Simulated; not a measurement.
# Al_N in AlN (P6_3mc), charge 0

How does the lattice of AlN (P6_3mc) respond to Al_N at charge 0, and which states lie at the filling edge? The model is a cell of 72 host atoms with 1 N taken out and 1 Al put in.

Main program and level: unnamed code; plane-wave PAW DFT, r2SCAN; relaxation and single points of a defect supercell.

**1. Set-up**

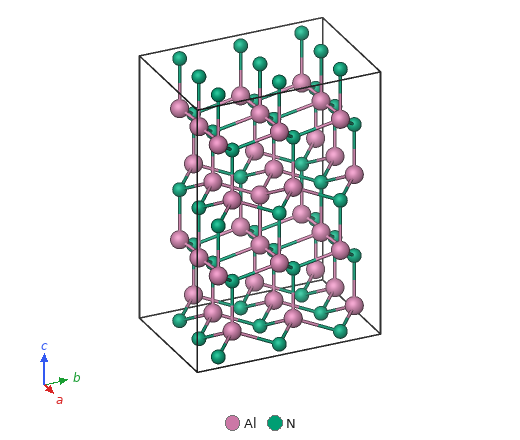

The starting structure, seen slightly off an axis (aluminium pink, nitrogen teal). Some periodic images of atoms are drawn too.

The cell holds 72 atoms: 37 Al and 35 N. Its edges and angles: a = 9.320 Å, b = 9.320 Å, c = 9.957 Å, α = 90.0°, β = 90.0°, γ = 120.0°. It derives from AlN (space group P6_3mc). Nearest the centre at fractional (0.556, 0.444, 0.440): Al35 at 0.00 Å, Al26 at 1.89 Å, Al58 at 1.89 Å, Al34 at 1.89 Å, Al33 at 1.90 Å, N32 at 3.07 Å, N28 at 3.07 Å, N64 at 3.07 Å.

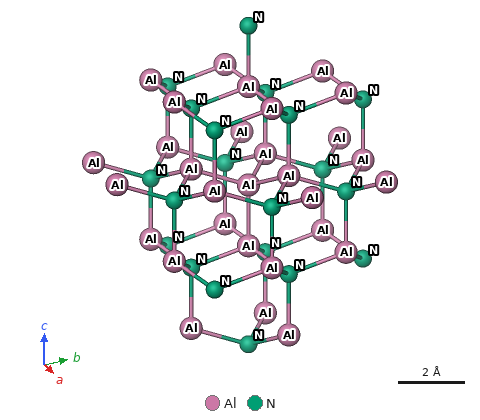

The atoms within 5 Å of the centre.

Structure file:

```xyz
72
Lattice="9.3201 0.0000 0.0000 -4.6600 8.0714 0.0000 0.0000 0.0000 9.9571" Properties=species:S:1:pos:R:3 pbc="T T T"
Al    1.5533    0.8968    2.4853
Al    0.0000    1.7937    4.9746
N     1.5533    0.8968    4.3851
N     0.0000    1.7937    1.8958
Al    1.5533    0.8968    7.4639
Al    0.0000    1.7937    9.9532
N     1.5533    0.8968    9.3637
N     0.0000    1.7937    6.8744
Al    0.0000    3.5873    2.4853
Al   -1.5533    4.4841    4.9746
N     0.0000    3.5873    4.3851
N    -1.5533    4.4841    1.8958
Al    0.0000    3.5873    7.4639
Al   -1.5533    4.4841    9.9532
N     0.0000    3.5873    9.3637
N    -1.5533    4.4841    6.8744
Al   -1.5533    6.2778    2.4853
Al   -3.1067    7.1746    4.9746
N    -1.5533    6.2778    4.3851
N    -3.1067    7.1746    1.8958
Al   -1.5533    6.2778    7.4639
Al   -3.1067    7.1746    9.9532
N    -1.5533    6.2778    9.3637
N    -3.1067    7.1746    6.8744
Al    4.6600    0.8968    2.4853
Al    3.1067    1.7937    4.9746
N     4.6600    0.8968    4.3851
N     3.1067    1.7937    1.8958
Al    4.6600    0.8968    7.4639
Al    3.1067    1.7937    9.9532
N     4.6600    0.8968    9.3637
N     3.1067    1.7937    6.8744
Al    3.1067    3.5873    2.4853
Al    1.5533    4.4841    4.9746
Al    3.1067    3.5873    4.3851
N     1.5533    4.4841    1.8958
Al    3.1067    3.5873    7.4639
Al    1.5533    4.4841    9.9532
N     3.1067    3.5873    9.3637
N     1.5533    4.4841    6.8744
Al    1.5533    6.2778    2.4853
Al    0.0000    7.1746    4.9746
N     1.5533    6.2778    4.3851
N     0.0000    7.1746    1.8958
Al    1.5533    6.2778    7.4639
Al    0.0000    7.1746    9.9532
N     1.5533    6.2778    9.3637
N     0.0000    7.1746    6.8744
Al    7.7667    0.8968    2.4853
Al    6.2134    1.7937    4.9746
N     7.7667    0.8968    4.3851
N     6.2134    1.7937    1.8958
Al    7.7667    0.8968    7.4639
Al    6.2134    1.7937    9.9532
N     7.7667    0.8968    9.3637
N     6.2134    1.7937    6.8744
Al    6.2134    3.5873    2.4853
Al    4.6600    4.4841    4.9746
N     6.2134    3.5873    4.3851
N     4.6600    4.4841    1.8958
Al    6.2134    3.5873    7.4639
Al    4.6600    4.4841    9.9532
N     6.2134    3.5873    9.3637
N     4.6600    4.4841    6.8744
Al    4.6600    6.2778    2.4853
Al    3.1067    7.1746    4.9746
N     4.6600    6.2778    4.3851
N     3.1067    7.1746    1.8958
Al    4.6600    6.2778    7.4639
Al    3.1067    7.1746    9.9532
N     4.6600    6.2778    9.3637
N     3.1067    7.1746    6.8744
```

The host's dielectric constants go in as inputs: (4.48, 4.48, 4.71) for the electrons alone, (8.13, 8.13, 9.66) with the ions, from a response run on this crystal (DFPT, PBEsol) at that run's own cell.

The cell's shortest repeat is 9.3 Å.

**2. Relaxing the atoms, r2SCAN**

Each atom starts 0.05 Å or so off its site in a random direction: a symmetric start keeps its symmetry, and would miss off-centre moves and Jahn–Teller distortions. Forces are taken at one point at (¼, ¼, ¼).

A first try with fixed occupations did not converge (80 cycles in all, 69 s). This run has a Fermi–Dirac width of 0.01 eV.

Input file q0.relax_smeared/input.yaml:

```yaml
crystal:
  lattice:
    - [3.10669606, 3.0e-08, 0.0]
    - [-1.55334806, 2.6904777, 0.0]
    - [0.0, 0.0, 4.97856035]
  atoms:
    - { symbol: Al, position: [0.66666667, 0.33333333, 0.49920451] }
    - { symbol: Al, position: [0.33333333, 0.66666667, 0.99920451] }
    - { symbol: "N", position: [0.66666667, 0.33333333, 0.88079549] }
    - { symbol: "N", position: [0.33333333, 0.66666667, 0.38079549] }
  supercell: [3, 3, 2]
  defects: [{ substitution: { at: 34, symbol: Al } }]
basis:
  ecutwfc: 500
  xc_grid: 2
hamiltonian:
  xc: r2scan
kpoints:
  mp_grid: { grid: [1, 1, 1], shift: [0.25, 0.25, 0.25] }
scf:
  occupations: { method: fermi_dirac, width: 0.01 }
  max_iter: 80
output:
  forces: true
  charged_corrections: { epsilon: [4.48, 4.48, 4.71], static_epsilon: [8.13, 8.13, 9.66] }
relax:
  f_tol: 0.02
  max_steps: 80
  random_displacement: { amplitude: 0.05, seed: 270 }
checkpoint:
  write: "../q0.relax_smeared.run"
  compress: false
  write_wavefunctions: true
  write_every: 100000
```

Started as:

```bash
> dft run input.yaml --threads 4 --pin off --max-ram 7536MiB --backend cpu --events-out ev --progress --plain --runs-dir out
```

Numbers of over 12 decimals in the logs are rounded to 6 here.

Output:

```text
[... repeated set-up lines and file paths are left out, and long positions are rounded to six places ...]
Engine: dft, aarch64-unknown-linux-gnu
Pseudopotentials: kind: paw
Pseudopotential: Al, paw, valence charge 3, recommended cutoff 500 eV (meta_gga), Al.paw
Pseudopotential: N, paw, valence charge 5, recommended cutoff 500 eV (meta_gga), N.paw
Functional definition: r2SCAN
  parameter k0 = 0.174
  parameter k1 = 0.065
  parameter a1 = 4.9479
  exchange = r2scan_x(k0 = k0, k1 = k1, a1 = a1)
  correlation = r2scan_c
Crystal: 72 atoms, lattice volume = 749.039 Å³
Basis set: ecut = 500 eV, 18913 PW (Γ), exchange–correlation on 144×144×150 points (8 copies of the dense FFT grid, shifted against one another)
Bands: 215, of which v1, the nominal top of the filled ones, is band 143 counted from 1 (142 counted from 0)
Symmetry: 1 space group operations
k-points: 1
Non-local potential: Al, projectors of the file, l = 0: 2, l = 1: 2, l = 2: 1
Non-local potential: N, projectors of the file, l = 0: 2, l = 1: 2, l = 2: 1
PAW form: soft (Blöchl's): semilocal exchange-correlation on the pseudo side does not see the compensation charge
PAW frozen core: Al, regenerated for the run's functional (the file was generated under x = pbe(κ = 0.804, μ = 0.219515), c = pbe(β = 0.066725))
PAW frozen core: N, regenerated for the run's functional (the file was generated under x = pbe(κ = 0.804, μ = 0.219515), c = pbe(β = 0.066725))
PAW one-centre angular grid: Al, 302 points (default); XC on 160 Gauss nodes
PAW one-centre angular grid: N, 302 points (default); XC on 160 Gauss nodes
Initial density: superposition of atomic densities (neutral atoms: chi_scale 0, normalization atom), corrected by the library's trained network
Initial wavefunctions: pseudopotential atomic-orbital guess
Functional: x = r2scan, c = r2scan; τ floored in thin density (d = 2e-4 eV/Å³)
SCF iter   1: F=—  HF=-33555.417059 eV  |F-HF|=—  |Δ(HF+E_count)|=         —  Δρ=1.05e-2  dr2=1.16e0  dr2_τ=5.44e0  ethr=1.77e-3  ⟨swp⟩=6.0  Hψ=963  notcnv=0  defer=37
preconditioner: auto → Resta (q_TF=auto, 2.324 Å⁻¹)  ε∞=3.7  [insulator: Δε(μ)=0.199 eV  Ē_g=13.988 eV  σ=0.010 eV  W_gap=1.00  n_scr=144 (ndim 8)  ℏωp=22.9 eV  f_vac=0.000  D(μ)=0.02/eV (n_scr^D=0)  ε∞_Penn≈3.7]
SCF iter   2: F=—  HF=-33557.816886 eV  |F-HF|=—  |Δ(HF+E_count)|=    2.40e0  Δρ=9.54e-3  dr2=9.23e-1  dr2_τ=3.55e-2  ethr=4.06e-4  ⟨swp⟩=3.0  Hψ=398  notcnv=0  defer=63
SCF iter   3: F=—  HF=-33557.827210 eV  |F-HF|=—  |Δ(HF+E_count)|=   1.03e-2  Δρ=7.09e-3  dr2=5.08e-1  dr2_τ=1.20e-2  ethr=3.23e-4  ⟨swp⟩=2.0  Hψ=156  notcnv=0  defer=63
SCF iter   4: F=—  HF=-33557.762354 eV  |F-HF|=—  |Δ(HF+E_count)|=   6.49e-2  Δρ=2.31e-3  dr2=4.53e-2  dr2_τ=1.15e-3  ethr=1.78e-4  ⟨swp⟩=2.0  Hψ=269  notcnv=0  defer=63
SCF iter   5: F=—  HF=-33557.767496 eV  |F-HF|=—  |Δ(HF+E_count)|=   5.14e-3  Δρ=4.24e-3  dr2=2.14e-1  dr2_τ=3.79e-3  ethr=1.58e-5  ⟨swp⟩=2.0  Hψ=269  notcnv=0  defer=63
SCF iter   6: F=—  HF=-33557.761798 eV  |F-HF|=—  |Δ(HF+E_count)|=   5.70e-3  Δρ=1.30e-3  dr2=1.93e-2  dr2_τ=7.35e-4  ethr=1.58e-5  ⟨swp⟩=2.0  Hψ=161  notcnv=0  defer=63
SCF iter   7: F=—  HF=-33557.760990 eV  |F-HF|=—  |Δ(HF+E_count)|=   8.08e-4  Δρ=1.05e-3  dr2=1.30e-2  dr2_τ=2.06e-4  ethr=6.76e-6  ⟨swp⟩=2.0  Hψ=263  notcnv=0  defer=63
SCF iter   8: F=—  HF=-33557.760685 eV  |F-HF|=—  |Δ(HF+E_count)|=   3.05e-4  Δρ=6.08e-4  dr2=4.11e-3  dr2_τ=6.38e-5  ethr=4.54e-6  ⟨swp⟩=1.0  Hψ=152  notcnv=0  defer=63
SCF iter   9: F=—  HF=-33557.760076 eV  |F-HF|=—  |Δ(HF+E_count)|=   6.10e-4  Δρ=4.20e-4  dr2=2.00e-3  dr2_τ=3.57e-5  ethr=1.44e-6  ⟨swp⟩=1.0  Hψ=215  notcnv=0  defer=63
SCF iter  10: F=—  HF=-33557.760008 eV  |F-HF|=—  |Δ(HF+E_count)|=   6.81e-5  Δρ=1.58e-4  dr2=2.96e-4  dr2_τ=8.11e-6  ethr=6.98e-7  ⟨swp⟩=1.0  Hψ=152  notcnv=0  defer=63
SCF iter  11: F=—  HF=-33557.760008 eV  |F-HF|=—  |Δ(HF+E_count)|=   5.10e-7  Δρ=6.75e-5  dr2=5.21e-5  dr2_τ=1.12e-6  ethr=1.03e-7  ⟨swp⟩=1.0  Hψ=152  notcnv=0  defer=63
SCF iter  12: F=—  HF=-33557.760006 eV  |F-HF|=—  |Δ(HF+E_count)|=   1.65e-6  Δρ=3.65e-5  dr2=1.36e-5  dr2_τ=7.07e-7  ethr=1.82e-8  ⟨swp⟩=2.0  Hψ=260  notcnv=0  defer=63
SCF iter  13: F=-33557.760006 eV  HF=-33557.760007 eV  |F-HF|=1.10e-6  |Δ(HF+E_count)|=   3.06e-7  Δρ=1.72e-5  dr2=2.83e-6  dr2_τ=4.93e-8  ethr=3.50e-9  ⟨swp⟩=3.0  Hψ=471  notcnv=0
SCF 1 converged in 13 iterations: F = -33557.760006 eV  dr2 = 2.83e-6
  greatest PAW one-centre occupation: 0.801 electrons in one spin orbital (limit 2), on the N atom at site 63 (counted from 0), in its partial waves of l = 0
relax step   1: F+E_penalty+E_count = -33557.76000570 eV  Δ(F+E_penalty+E_count) = +0.000e0 eV  max|allowed force component| = 1.208e1 eV/Å  Δτ_max = 0.0000 Å  (13 SCF iters, dr2 threshold 1.00e-5 eV, accepted)
[... the SCF cycles and remarks between the steps are left out from here to the last step ...]
relax step   2: F+E_penalty+E_count = -33565.30615154 eV  Δ(F+E_penalty+E_count) = -7.546e0 eV  max|allowed force component| = 4.797e0 eV/Å  Δτ_max = 0.1949 Å  (13 SCF iters, dr2 threshold 1.00e-4 eV, accepted)
relax step   3: F+E_penalty+E_count = -33568.37420969 eV  Δ(F+E_penalty+E_count) = -3.068e0 eV  max|allowed force component| = 1.133e0 eV/Å  Δτ_max = 0.1965 Å  (8 SCF iters, dr2 threshold 1.00e-4 eV, accepted)
relax step   4: F+E_penalty+E_count = -33568.77901033 eV  Δ(F+E_penalty+E_count) = -4.048e-1 eV  max|allowed force component| = 7.157e-1 eV/Å  Δτ_max = 0.2000 Å  (6 SCF iters, dr2 threshold 8.03e-5 eV, accepted)
relax step   5: F+E_penalty+E_count = -33568.94290469 eV  Δ(F+E_penalty+E_count) = -1.639e-1 eV  max|allowed force component| = 4.120e-1 eV/Å  Δτ_max = 0.0545 Å  (5 SCF iters, dr2 threshold 3.20e-5 eV, accepted)
relax step   6: F+E_penalty+E_count = -33569.05362041 eV  Δ(F+E_penalty+E_count) = -1.107e-1 eV  max|allowed force component| = 2.618e-1 eV/Å  Δτ_max = 0.1131 Å  (6 SCF iters, dr2 threshold 5.63e-5 eV, accepted)
relax step   7: F+E_penalty+E_count = -33569.09610594 eV  Δ(F+E_penalty+E_count) = -4.249e-2 eV  max|allowed force component| = 1.378e-1 eV/Å  Δτ_max = 0.0962 Å  (6 SCF iters, dr2 threshold 2.27e-5 eV, accepted)
relax step   8: F+E_penalty+E_count = -33569.10435136 eV  Δ(F+E_penalty+E_count) = -8.245e-3 eV  max|allowed force component| = 6.816e-2 eV/Å  Δτ_max = 0.0254 Å  (5 SCF iters, dr2 threshold 5.26e-6 eV, accepted)
relax step   9: F+E_penalty+E_count = -33569.10674189 eV  Δ(F+E_penalty+E_count) = -2.391e-3 eV  max|allowed force component| = 4.673e-2 eV/Å  Δτ_max = 0.0172 Å  (6 SCF iters, dr2 threshold 1.14e-6 eV, accepted)
[...]
relax step  23: F+E_penalty+E_count = -33569.15098004 eV  Δ(F+E_penalty+E_count) = -7.081e-3 eV  max|allowed force component| = 1.303e-1 eV/Å  Δτ_max = 0.0411 Å  (6 SCF iters, dr2 threshold 8.46e-6 eV, accepted)
relax step  24: F+E_penalty+E_count = -33569.16701165 eV  Δ(F+E_penalty+E_count) = -1.603e-2 eV  max|allowed force component| = 1.472e-1 eV/Å  Δτ_max = 0.0615 Å  (5 SCF iters, dr2 threshold 1.70e-5 eV, accepted)
relax step  25: F+E_penalty+E_count = -33569.18783510 eV  Δ(F+E_penalty+E_count) = -2.082e-2 eV  max|allowed force component| = 1.762e-1 eV/Å  Δτ_max = 0.0937 Å  (6 SCF iters, dr2 threshold 2.17e-5 eV, accepted)
relax step  26: F+E_penalty+E_count = -33569.19957084 eV  Δ(F+E_penalty+E_count) = -1.174e-2 eV  max|allowed force component| = 2.587e-1 eV/Å  Δτ_max = 0.1372 Å  (6 SCF iters, dr2 threshold 3.10e-5 eV, accepted)
relax step  27: F+E_penalty+E_count = -33569.20543377 eV  Δ(F+E_penalty+E_count) = -5.863e-3 eV  max|allowed force component| = 4.417e-1 eV/Å  Δτ_max = 0.0883 Å  (5 SCF iters, dr2 threshold 6.69e-5 eV, accepted)
relax step  28: F+E_penalty+E_count = -33569.23606803 eV  Δ(F+E_penalty+E_count) = -3.063e-2 eV  max|allowed force component| = 2.324e-1 eV/Å  Δτ_max = 0.0510 Å  (5 SCF iters, dr2 threshold 1.00e-4 eV, accepted)
relax step  29: F+E_penalty+E_count = -33569.26126968 eV  Δ(F+E_penalty+E_count) = -2.520e-2 eV  max|allowed force component| = 1.132e-1 eV/Å  Δτ_max = 0.0813 Å  (6 SCF iters, dr2 threshold 1.50e-5 eV, accepted)
relax step  30: F+E_penalty+E_count = -33569.27430422 eV  Δ(F+E_penalty+E_count) = -1.303e-2 eV  max|allowed force component| = 1.229e-1 eV/Å  Δτ_max = 0.0998 Å  (6 SCF iters, dr2 threshold 3.04e-6 eV, accepted)
relax step  31: F+E_penalty+E_count = -33569.28265643 eV  Δ(F+E_penalty+E_count) = -8.352e-3 eV  max|allowed force component| = 8.992e-2 eV/Å  Δτ_max = 0.0441 Å  (6 SCF iters, dr2 threshold 3.59e-6 eV, accepted)
relax step  32: F+E_penalty+E_count = -33569.28581611 eV  Δ(F+E_penalty+E_count) = -3.160e-3 eV  max|allowed force component| = 7.612e-2 eV/Å  Δτ_max = 0.0300 Å  (5 SCF iters, dr2 threshold 4.33e-6 eV, accepted)
relax step  33: F+E_penalty+E_count = -33569.28677027 eV  Δ(F+E_penalty+E_count) = -9.542e-4 eV  max|allowed force component| = 3.454e-2 eV/Å  Δτ_max = 0.0062 Å  (4 SCF iters, dr2 threshold 3.10e-6 eV, accepted)
SCF iter   1: F=—  HF=-33569.287733 eV  |F-HF|=—  |Δ(HF+E_count)|=         —  Δρ=1.96e-4  dr2=3.41e-4  dr2_τ=8.44e-4  ethr=1.54e-6  ⟨swp⟩=4.0  Hψ=504  notcnv=0  defer=63
SCF iter   2: F=—  HF=-33569.287676 eV  |F-HF|=—  |Δ(HF+E_count)|=   5.75e-5  Δρ=1.03e-4  dr2=8.14e-5  dr2_τ=3.01e-6  ethr=1.19e-7  ⟨swp⟩=3.0  Hψ=383  notcnv=0  defer=63
SCF iter   3: F=—  HF=-33569.287106 eV  |F-HF|=—  |Δ(HF+E_count)|=   5.70e-4  Δρ=3.76e-5  dr2=9.72e-6  dr2_τ=2.04e-6  ethr=2.85e-8  ⟨swp⟩=2.0  Hψ=260  notcnv=0  defer=63
SCF iter   4: F=—  HF=-33569.287105 eV  |F-HF|=—  |Δ(HF+E_count)|=   4.26e-7  Δρ=1.03e-5  dr2=6.21e-7  dr2_τ=5.09e-8  ethr=3.40e-9  ⟨swp⟩=2.0  Hψ=291  notcnv=0  defer=63
SCF iter   5: F=—  HF=-33569.287106 eV  |F-HF|=—  |Δ(HF+E_count)|=   2.20e-7  Δρ=3.60e-6  dr2=1.26e-7  dr2_τ=1.23e-8  ethr=3.50e-11  ⟨swp⟩=4.0  Hψ=583  notcnv=0
SCF iter   6: F=-33569.287106 eV  HF=-33569.287106 eV  |F-HF|=1.19e-9  |Δ(HF+E_count)|=   9.17e-9  Δρ=1.02e-6  dr2=7.42e-9  dr2_τ=1.13e-9  ethr=3.50e-11  ⟨swp⟩=4.0  Hψ=507  notcnv=0
SCF 34 converged in 6 iterations: F = -33569.287106 eV  dr2 = 7.42e-9
relax step  34: F+E_penalty+E_count = -33569.28710560 eV  Δ(F+E_penalty+E_count) = -3.353e-4 eV  max|allowed force component| = 1.534e-2 eV/Å  Δτ_max = 0.0039 Å  (6 SCF iters, accepted)
NSCF: frozen V_eff on 1 k-points
the band table was solved once a step of the walk had ended and its energy, with any forces and stress, was formed, with the checks that follow a solve (1090 applications of the Hamiltonian). They found nothing against the state; [...]
iter 1 solved again at ethr=2.59e-12 eV; its pass at ethr=3.10e-3 eV (dr2=7.41e-9 eV) is discarded
SCF iter   1: F=—  HF=-33569.287106 eV  |F-HF|=—  |Δ(HF+E_count)|=         —  Δρ=1.02e-6  dr2=7.42e-9  dr2_τ=1.13e-9  ethr=2.59e-12  ⟨swp⟩=2.0  Hψ=743  notcnv=0
SCF iter   2: F=-33569.287106 eV  HF=-33569.287106 eV  |F-HF|=1.03e-9  |Δ(HF+E_count)|=  6.69e-10  Δρ=4.51e-7  dr2=1.21e-9  dr2_τ=1.56e-10  ethr=2.59e-12  ⟨swp⟩=3.0  Hψ=364  notcnv=0
SCF 35 converged in 2 iterations: F = -33569.287106 eV  dr2 = 1.21e-9
NSCF: frozen V_eff on 1 k-points
the band table was solved once a step of the walk had ended and its energy, with any forces and stress, was formed, with the checks that follow a solve (781 applications of the Hamiltonian). They found nothing against the state; [...]
SCF converged after 2 iterations
Free energy (F): -33569.287106 eV
Harris-Foulkes:  -33569.287106 eV  (|F-HF|=1.03e-9)
Internal energy: -33569.287106 eV  (E = F + TS)
E sigma→0 (E₀):  -33569.287106 eV
Fermi energy:    10.422307 eV
--- Per-component energies (eV) ---
  E_band       = 448.364419
  E_kinetic    = 5691.256321
  E_local      = -8030.208463  (includes V_loc(G=0)·N_el)
  E_nonlocal   = 1929.419153
  E_hartree    = 2854.698799
  E_xc         = -3541.686353
  E_vxc        = -4244.380529  (∫ρ·V_xc dr)
  E_paw        = -22036.469869  (= ΣΔE_a)
  E_vpaw       = -834.057884  (= ΣTr[D̂ρ^β])
  E_aug_tail   = 0.000646  (compensation charges beyond the density's cutoff)
  E_vtau       = 226.937609  (kinetic-family band-sum trace: ∫τ·v_τ [+ j·A + Jᵃ·Aᵃ] dr)
  E_ewald      = -10433.038582
  E_core_change = -3.258758  (= ΣΔE_core)
  E_smearing   = -0.000000  (= −TS)
  E_closure    = -0.000000  (closes the sum)
  Σ components = -33569.287106   (vs F -33569.287106, Δ=0.00e0)
--- Forces (eV/Å), atoms counted from 1 ---
  atom   1  Al    -0.00087484     0.00027123     0.00093307
  atom   2  Al    -0.00265501     0.00217792    -0.00206450
  [... 23 atoms left out ...]
  atom  26  Al     0.00279684     0.00519233     0.00322705
  [... 1 atom left out ...]
  atom  28  N      0.00202521     0.00203028     0.00402811
  [... 3 atoms left out ...]
  atom  32  N      0.00595461    -0.00153042     0.00445909
  atom  33  Al    -0.00207703    -0.00493011    -0.01512203
  atom  34  Al     0.00183563     0.00173867    -0.00308053
  atom  35  Al     0.01160309    -0.00413765    -0.00176772
  [... 4 atoms left out ...]
  atom  40  N     -0.00436811     0.00309647     0.00185552
  [... 17 atoms left out ...]
  atom  58  Al    -0.00894549     0.00325785     0.00308484
  [... 1 atom left out ...]
  atom  60  N      0.00330549    -0.00263641     0.00023237
  [... 3 atoms left out ...]
  atom  64  N     -0.00069111    -0.00079320     0.00292268
  [... 8 atoms left out ...]
  max |Σ_I F_I| component: 1.25e-2 eV/Å
--- Band table (eV) ---
  k-point 0: bands = ["-8.7931", "-8.4955", "-8.4406", "-8.2496", [... 207 left out ...] "17.8759", "18.0034", "18.0220", "18.1615"]
--- Relaxed structure (34 steps of the walk, 30 accepted, 0 SCFs on fresh bases) ---
  F+E_penalty+E_count = -33569.28710560 eV   max|allowed force component| = 1.534e-2 eV/Å
  atoms:
    - { symbol: Al, position: [0.225341, 0.110822, 0.250430] }
    - { symbol: Al, position: [0.110397, 0.223825, 0.500391] }
    [... 23 atoms left out ...]
    - { symbol: Al, position: [0.425648, 0.207867, 0.501691] }
    [... 1 atom left out ...]
    - { symbol: N, position: [0.435891, 0.198248, 0.167641] }
    [... 3 atoms left out ...]
    - { symbol: N, position: [0.442306, 0.220789, 0.695531] }
    - { symbol: Al, position: [0.571684, 0.428353, 0.168546] }
    - { symbol: Al, position: [0.427222, 0.572518, 0.529744] }
    - { symbol: Al, position: [0.538949, 0.461877, 0.391282] }
    [... 4 atoms left out ...]
    - { symbol: N, position: [0.439038, 0.560851, 0.714100] }
    [... 17 atoms left out ...]
    - { symbol: Al, position: [0.792666, 0.574600, 0.501889] }
    [... 1 atom left out ...]
    - { symbol: N, position: [0.801800, 0.564120, 0.167667] }
    [... 3 atoms left out ...]
    - { symbol: N, position: [0.779400, 0.557752, 0.695766] }
    [... 8 atoms left out ...]
```

The job ended after 6.4 min (4 threads of Arm Neoverse V1, shared host; peak memory 1.6 GiB).

(Part 1 of 2 ends here.)

[Logs are printed without paths, hosts, clocks, repeated set-up lines and the standing remarks that a program may print on its own settings, such as how far it seeks lower states.]

[Hosts, paths, dates, database ids (printed as entryN), source tags and the programs' standing remarks are cut or masked in the printed files.]

[A defect's name tells the site on which it was built; relaxed atoms can leave that site.]

[For some hosts the program warned that the k-mesh of the response run may be too coarse for force constants and the static dielectric constant; such warnings are not shown here.]
